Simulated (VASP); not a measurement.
# CdF₂: electron bands, by element

CdF₂ in the cubic space group Fm3̄m, with a = 5.388 Å. Calculated in VASP with the TB-mBJ functional (a plane-wave cutoff of 460 eV and 8 × 8 × 8 k-points). The size of the dots shows how much of each state lies on each element, as shares of the weight projected on atoms.

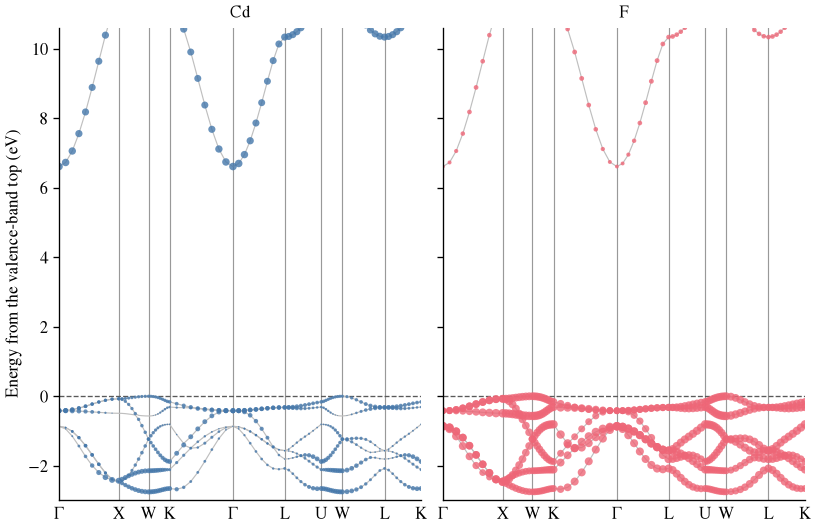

At the valence-band top, at W, 86 % of the weight lies on F and 14 % on Cd. At the conduction-band bottom, at Γ, 80 % of the weight lies on Cd and 20 % on F. On the lines shown, the highest filled state is at W, the lowest empty one at Γ. That makes an indirect gap of 6.61 eV. Vertical transitions start at 7.03 eV, at Γ. The run leaves out spin–orbit coupling, which splits some of these bands by up to a few tenths of an eV.

Cost of the run (VASP, SCF and bands, TB-mBJ, CdF2, 3 atoms, k-mesh 8×8×8, cutoff 460 eV): 32 s of wall time on 4 MPI ranks of Intel Xeon 6975P-C (Granite Rapids), shared host.
